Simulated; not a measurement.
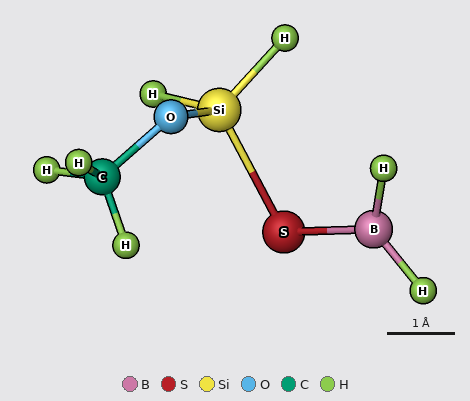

The structure (ball-and-stick view, seen at a tilt). Bond lengths as drawn: B–H 1.19 Å, B–S 1.78 Å, C–H 1.09 to 1.10 Å, C–O 1.41 Å, H–Si 1.48 to 1.49 Å, O–Si 1.63 Å and S–Si 2.16 Å.

CH$_{7}$BOSSi: single-point calculation

CH$_{7}$BOSSi, computed with RKS B2GP-PLYP/cc-pVTZ-DK.

The geometry comes from this level: PBE0-D4/def2-TZVP.

Input file:
```yaml
crystal:
  periodic: [false, false, false]
  atoms:
    - {symbol: B, position_ang: [-0.964587, 2.281102, 0.191110]}
    - {symbol: S, position_ang: [-1.763522, 0.719069, -0.103470]}
    - {symbol: Si, position_ang: [-0.421214, -0.565552, 0.989985]}
    - {symbol: O, position_ang: [1.021674, -0.724233, 0.242844]}
    - {symbol: C, position_ang: [1.184402, -1.267662, -1.049149]}
    - {symbol: H, position_ang: [-1.449896, 3.242356, -0.320987]}
    - {symbol: H, position_ang: [0.009713, 2.358209, 0.876075]}
    - {symbol: H, position_ang: [-0.137457, 0.010814, 2.318930]}
    - {symbol: H, position_ang: [-1.124286, -1.873214, 1.070245]}
    - {symbol: H, position_ang: [2.253210, -1.336827, -1.254438]}
    - {symbol: H, position_ang: [0.720578, -0.628692, -1.807322]}
    - {symbol: H, position_ang: [0.748382, -2.270468, -1.119725]}
basis:
  gaussian: {orbitals: cc-pVTZ-DK, final_grid: {core_spheres: 5, valence_spheres: 4, degree: 11}}
hamiltonian: {xc: {name: B2GP-PLYP}}
```

Hardware: 4 threads of Intel Xeon @ 2.50GHz, 15 GiB of memory available, shared host.

Command:
```bash
dft run in.yaml --threads 4 --pin off --events-out ev --progress --plain --max-ram 10444MiB
```

The program's output:
```
Functional definition: B2GP-PLYP
  name "B2GP-PLYP"
  cite "Karton, Tarnopolsky, Lamère, Schatz & Martin, J. Phys. Chem. A 112, 12868 (2008) doi:10.1021/jp801805p"
  cite "Becke, Phys. Rev. A 38, 3098 (1988) doi:10.1103/PhysRevA.38.3098"
  cite "Lee, Yang & Parr, Phys. Rev. B 37, 785 (1988) doi:10.1103/PhysRevB.37.785"
  parameter a = 0.65
  parameter c = 0.36
  exchange = (1 - a)*b88_x + a*exact_x
  correlation = (1 - c)*lyp_c + c*(mp2_os + mp2_ss)
1463 factors; integrals over basis functions are off by at most 1.3e-3 eV
mean field evaluation 1: about -22614.1181 eV, gradient 3.9e1 eV
mean field evaluation 2: about -22614.3445 eV, gradient 3.9e1 eV
mean field evaluation 4: about -22617.2934 eV, gradient 4.7e0 eV
mean field evaluation 8: about -22617.3405 eV, gradient 2.8e-1 eV
mean field evaluation 16: about -22617.3407 eV, gradient 1.9e-4 eV
mean field -22617.34071471 eV, -831.1719406815 hartree, gradient 3.9e-6 eV, S^2 0.000000; 0 other end points of the search recorded, 0 dependent functions left out
13 core orbitals not correlated: weight in the atoms' cores, before any rotation towards them, 1.000 or more for the frozen orbitals, at most 0.000 for the correlated occupied ones
reference -22617.34081885 eV, -831.1719445086 hartree; 15, 15 occupied and 228, 228 virtual orbitals, 1463 factors
second order -25.51993312 eV of doubles, -0.00000000 eV of singles
Total energy: -22626.52799478 eV, -831.5095669965 hartree
Relativity: scalar
```

Key numbers:

| quantity | value |
| --- | --- |
| outcome | converged |
| total energy | −22626.5280 eV |
| mean-field energy | −22617.3408 eV |
| SCF solution under orbital rotations | stable |
| wall time | 8.5 s (CPU time 30 s) |
| peak memory | 0.68 GiB |
